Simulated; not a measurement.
# Tl on the Zn site in ZnO: how the atoms around it move

Tl on the Zn site in ZnO, a crystal with space group P6₃mc: charge state −1, in a supercell of 72 atoms. The atoms were relaxed with r²SCAN.

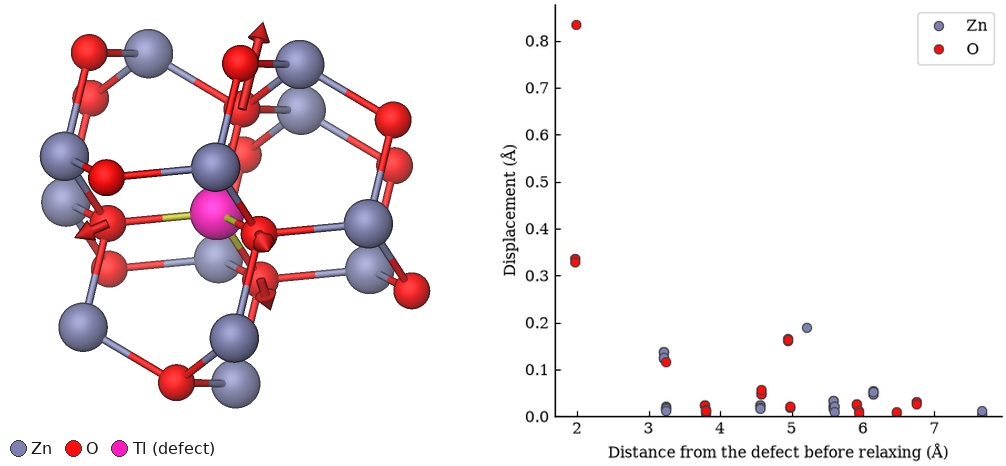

Left: the surroundings of the defect before relaxing, with arrows 2 times as long as the displacements. Right: how far each other atom moves.

The nearest neighbours of the Tl atom are four O. Their distance from it grows from 1.97 to 2.43 Å on average. They don't all do so alike: afterwards they lie between 2.37 and 2.61 Å away. Tl itself leaves the site's centre by 0.20 Å. The largest displacement of another atom is 0.84 Å; beyond 4.9 Å, half the shortest distance between a defect and its periodic image, no atom moves by more than 0.19 Å.

Run time: 4.7 min on 4 threads of Arm Neoverse V2, shared host (relaxation of atoms, r2SCAN, TlZn35O36, 72 atoms, charge -1, k-mesh 1×1×1, cutoff 500 eV).
